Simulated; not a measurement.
**BH₃+ (doublet): one geometry, many settings at scale of all distances = 2.004**

Aim: run BH₃+ (doublet) at one geometry under a spread of methods and options, and see what each costs and gives.

Computed with an electronic-structure code, Gaussian basis. Level: the settings change from run to run.

16 further runs of the same task are left out: 12 that didn't finish, 4 set aside as unsound or not needed.

## (1) The system

The geometry derives from a PBE0/def2-TZVP stationary point (not a proven minimum). All distances are scaled together.

4 atoms, charge 1, spin multiplicity 2.

Atoms are counted from 1 here; the program's logs count them from 0.

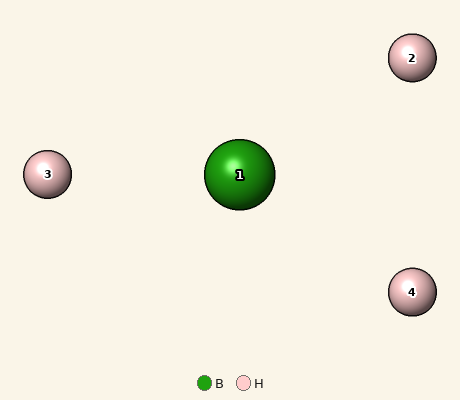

The geometry (boron green, hydrogen pink); atoms are numbered from 1 in the order of the file.

## (2) CASSCF(1,5)/6-31G*

Contents of in.yaml:

```yaml
crystal:
  periodic: [false, false, false]
  atoms:
    - {symbol: B, position_ang: [0.000000, 0.000000, 0.136552]}
    - {symbol: H, position_ang: [0.000000, 1.438439, -1.977159]}
    - {symbol: H, position_ang: [0.000000, 0.000000, 2.489677]}
    - {symbol: H, position_ang: [0.000000, -1.438439, -1.977159]}
basis:
  gaussian: {orbitals: "6-31G*"}
total_charge: 1
magnetization: {spin_polarized: false, initial_magnetization: 1}
correlation: {active_space: {window: {electrons: 1, orbitals: 5}}}
scf: {lower_state_search: off}
```

Command:

```console
$ dft run in.yaml --threads 1 --pin off --events-out ev --progress --plain --max-ram 2393MiB
```

Output:

```text
Functional definition: HF
  name "HF"
  cite "Fock, Z. Phys. 61, 126 (1930) doi:10.1007/BF01340294"
  parent pbe
  exchange = exact_x
  correlation = 0
these checks for a lower state are left out or cut short: stability, starts, cluster_reference, orbital_swaps, neighbouring_geometries, increment
236 factors; integrals over basis functions are off by at most 4.3e-4 eV
mean field evaluation 1: about -695.5131 eV, gradient 5.6e0 eV
mean field evaluation 2: about -695.5132 eV, gradient 5.6e0 eV
mean field evaluation 4: about -696.0353 eV, gradient 1.4e0 eV
mean field evaluation 8: about -696.0831 eV, gradient 1.5e-2 eV
mean field evaluation 16: about -696.0831 eV, gradient 4.0e-6 eV
mean field -696.86264844 eV, -25.6092299798 hartree, gradient 1.7e-6 eV, S^2 0.750000; 0 other end points of the search recorded, 0 dependent functions left out
reference -696.86264844 eV, -25.6092299798 hartree; 4, 3 occupied and 17, 18 virtual orbitals, 236 factors
state -696.86264844 eV, -25.6092299798 hartree
Total energy: -696.86264844 eV, -25.6092299798 hartree
Checks for a lower state left out: stability, starts, cluster_reference, orbital_swaps, neighbouring_geometries, increment
```

Run time: 0.12 s. Hardware: 1 thread of Arm Neoverse V1, shared host.

From the report: 5 determinants; active occupations 1.00, 0.00, 0.00, 0.00, 0.00. With so small a space the active step adds no correlation: the energy is the mean field's.

## (3) HF/def2-SVPD

in.yaml: that of step 2 with these lines changed.

```diff
@@ -8,6 +8,7 @@
 basis:
-  gaussian: {orbitals: "6-31G*"}
+  gaussian: {orbitals: def2-SVPD, fitting: {mean_field: def2-universal-jkfit}}
 total_charge: 1
 magnetization: {spin_polarized: false, initial_magnetization: 1}
-correlation: {active_space: {window: {electrons: 1, orbitals: 5}}}
-scf: {lower_state_search: off}
+hamiltonian: {xc: hf}
+accuracy: high
+output: {orbitals: {seedname: orbitals}}
```

Same command.

Output:

```text
Functional definition: HF
  name "HF"
  cite "Fock, Z. Phys. 61, 126 (1930) doi:10.1007/BF01340294"
  parent pbe
  exchange = exact_x
  correlation = 0
129 factors; integrals over basis functions are off by at most 6.0e-1 eV
mean field evaluation 1: about -695.0041 eV, gradient 5.4e0 eV
mean field evaluation 2: about -695.4135 eV, gradient 2.6e0 eV
mean field evaluation 4: about -695.5693 eV, gradient 3.7e-1 eV
mean field evaluation 8: about -695.5714 eV, gradient 5.1e-3 eV
mean field evaluation 16: about -695.5714 eV, gradient 2.3e-7 eV
mean field evaluation 32: about -686.9996 eV, gradient 8.7e0 eV
mean field evaluation 64: about -695.4800 eV, gradient 2.4e0 eV
mean field -696.32548762 eV, -25.5894896835 hartree, gradient 2.1e-8 eV, S^2 0.750000; 4 other end points of the search recorded, 0 dependent functions left out
reference -696.32548762 eV, -25.5894896835 hartree; 4, 3 occupied and 40, 41 virtual orbitals, 129 factors
Total energy: -696.32548762 eV, -25.5894896835 hartree
```

Wall time 0.24 s (1 thread of Arm Neoverse V1, shared host).

## (4) CCSD(T) on ROHF/def2-SVP

in.yaml: that of step 3 with these lines changed.

```diff
@@ -8,7 +8,6 @@
 basis:
-  gaussian: {orbitals: def2-SVPD, fitting: {mean_field: def2-universal-jkfit}}
+  gaussian: {orbitals: def2-SVP}
 total_charge: 1
 magnetization: {spin_polarized: false, initial_magnetization: 1}
-hamiltonian: {xc: hf}
-accuracy: high
-output: {orbitals: {seedname: orbitals}}
+correlation: {method: ccsd_t, electrons: outside_noble_gas}
+output: {forces: true}
```

The command is unchanged.

Output (excerpt; [...] marks lines left out):

```text
Functional definition: HF
  name "HF"
  cite "Fock, Z. Phys. 61, 126 (1930) doi:10.1007/BF01340294"
  parent pbe
[...]
298 factors; integrals over basis functions are off by at most 8.3e-4 eV
[...]
mean field -696.23859923 eV, -25.5862965941 hartree, gradient 2.0e-6 eV, S^2 0.750000; 12 other end points of the search recorded, 0 dependent functions left out
[...]
determinant -696.23859923 eV, -25.5862965941 hartree, with singles and doubles -700.49587665 eV, -25.7427486537 hartree
determinant -695.56508584 eV, -25.5615454338 hartree, with singles and doubles -700.42702705 eV, -25.7402184778 hartree
determinant -695.48538942 eV, -25.5586166442 hartree, with singles and doubles -700.58455736 eV, -25.7460076098 hartree
determinant -694.73738972 eV, -25.5311281622 hartree, with singles and doubles -700.50872699 eV, -25.7432208951 hartree
determinant -694.33445796 eV, -25.5163206933 hartree, with singles and doubles -699.77340937 eV, -25.7161984709 hartree
[...]
reference -696.23859923 eV, -25.5862965941 hartree; 3, 2 occupied and 25, 26 virtual orbitals, 298 factors
second order -2.78827375 eV of doubles, -0.00634293 eV of singles
cycle   1  -4.97603860 eV  change    1.6e-6 eV  update   4.5e-6
[...]
cycle  11  -4.97602087 eV  change    9.2e-7 eV  update   7.4e-7
perturbative correction -0.19712259 eV, -0.0072441216 hartree
WARN: these amplitudes may be one of several solutions (largest doubles amplitude 0.38, level shift 3.69 eV)
[...]
WARN: the results are in doubt because the forces break the atoms' symmetry
Total energy: -701.41174269 eV, -25.7764061099 hartree
Atom 0 at     0.000000     0.000000     0.136552 Å, force     0.000000    -0.095137     0.042641 eV/Å
Atom 1 at     0.000000     1.438439    -1.977159 Å, force    -0.000000    -0.054946     0.213266 eV/Å
Atom 2 at     0.000000     0.000000     2.489677 Å, force     0.000000     0.011606    -0.572929 eV/Å
Atom 3 at     0.000000    -1.438439    -1.977159 Å, force     0.000000     0.138476     0.317022 eV/Å
Dipole moment:     0.000000    -0.016957     0.190919 e Å
In doubt: the forces break the atoms' symmetry
```

Wall time 6 s (1 thread of Arm Neoverse V1, shared host).

From the report: correlation -5.1731 eV; T1 0.288; largest double amplitude 0.38. Mind the lines of doubt at the end of the log.

## (5) CCSD(T) on ROHF/def2-SVPD

in.yaml: that of step 4 with these lines changed.

```diff
@@ -8,3 +8,3 @@
 basis:
-  gaussian: {orbitals: def2-SVP}
+  gaussian: {orbitals: def2-SVPD}
 total_charge: 1
@@ -12,2 +12,2 @@
 correlation: {method: ccsd_t, electrons: outside_noble_gas}
-output: {forces: true}
+scf: {lower_state_search: full}
```

The command is unchanged.

Output (excerpt; [...] marks lines left out):

```text
Functional definition: HF
  name "HF"
  cite "Fock, Z. Phys. 61, 126 (1930) doi:10.1007/BF01340294"
  parent pbe
[...]
436 factors; integrals over basis functions are off by at most 5.0e-4 eV
[...]
mean field -696.32479834 eV, -25.5894643530 hartree, gradient 2.0e-6 eV, S^2 0.750000; 15 other end points of the search recorded, 0 dependent functions left out
[...]
determinant -696.32479834 eV, -25.5894643530 hartree, with singles and doubles -700.66806403 eV, -25.7490764234 hartree
determinant -695.69053557 eV, -25.5661556261 hartree, with singles and doubles -700.58858997 eV, -25.7461558056 hartree
determinant -695.57074119 eV, -25.5617532640 hartree, with singles and doubles -700.77314852 eV, -25.7529382071 hartree
determinant -694.82480416 eV, -25.5343405838 hartree, with singles and doubles -700.67255301 eV, -25.7492413900 hartree
[...]
determinant -695.57074119 eV, -25.5617532640 hartree, with singles and doubles -701.34102099 eV, -25.7738071355 hartree
determinant -694.82480416 eV, -25.5343405838 hartree, with singles and doubles -701.29332929 eV, -25.7720544978 hartree
determinant -693.91166303 eV, -25.5007832661 hartree, with singles and doubles -701.30903495 eV, -25.7726316700 hartree
unrestricted determinant -699.80410809 eV, -25.7173266280 hartree, S^2 1.8837
1 core orbitals not correlated: weight in the atoms' cores, before any rotation towards them, 1.000 or more for the frozen orbitals, at most 0.000 for the correlated occupied ones
reference -696.32479834 eV, -25.5894643530 hartree; 3, 2 occupied and 40, 41 virtual orbitals, 436 factors
second order -2.88727568 eV of doubles, -0.00664713 eV of singles
cycle   1  -3.10907572 eV  change   -8.7e-1 eV  update   1.5e-1
[...]
cycle 179  -5.03646959 eV  change    4.2e-6 eV  update   3.6e-6
perturbative correction -0.20729609 eV, -0.0076179910 hartree
WARN: these amplitudes may be one of several solutions (largest doubles amplitude 0.37, level shift 3.49 eV)
Total energy: -701.56856402 eV, -25.7821691876 hartree
```

It took 13 s on 1 thread of Arm Neoverse V1, shared host.

From the report: correlation -5.2438 eV; T1 0.286; largest double amplitude 0.37. The report flags that the cluster equations may have other roots.

## (6) CCSD(T) on UHF/aug-cc-pVDZ

in.yaml: that of step 5 with these lines changed.

```diff
@@ -8,6 +8,6 @@
 basis:
-  gaussian: {orbitals: def2-SVPD}
+  gaussian: {orbitals: aug-cc-pVDZ}
 total_charge: 1
-magnetization: {spin_polarized: false, initial_magnetization: 1}
+magnetization: {spin_polarized: true, initial_magnetization: 1}
 correlation: {method: ccsd_t, electrons: outside_noble_gas}
-scf: {lower_state_search: full}
+scf: {lower_state_search: off}
```

Same command.

Output (excerpt; [...] marks lines left out):

```text
Functional definition: HF
  name "HF"
  cite "Fock, Z. Phys. 61, 126 (1930) doi:10.1007/BF01340294"
  parent pbe
[...]
479 factors; integrals over basis functions are off by at most 8.8e-4 eV
[...]
mean field -700.67591811 eV, -25.7493650554 hartree, gradient 1.2e-6 eV, S^2 1.857771; 0 other end points of the search recorded, 0 dependent functions left out
1 core orbitals not correlated: weight in the atoms' cores, before any rotation towards them, 1.000 or more for the frozen orbitals, at most 0.000 for the correlated occupied ones
reference -700.67591811 eV, -25.7493650554 hartree; 3, 2 occupied and 46, 47 virtual orbitals, 479 factors
second order -0.84905897 eV of doubles, -0.00000000 eV of singles
cycle   1  -1.17730948 eV  change   -3.3e-1 eV  update   7.2e-2
[...]
cycle  18  -1.64385191 eV  change    5.9e-8 eV  update   6.2e-6
perturbative correction -0.02080342 eV, -0.0007645116 hartree
Total energy: -702.34057344 eV, -25.8105400104 hartree
Checks for a lower state left out: stability, starts, cluster_reference, orbital_swaps, neighbouring_geometries, increment
```

Wall time 0.87 s (1 thread of Arm Neoverse V1, shared host).

From the report: ⟨S²⟩ of the determinant 1.858 (pure doublet: 0.75); correlation -1.6647 eV; T1 0.049; largest double amplitude 0.13. The determinant is far from a pure spin state, so its energy mixes those of several spin states (harmless only where they are near-degenerate, as at dissociation).

(Part 1 of 2 ends here.)
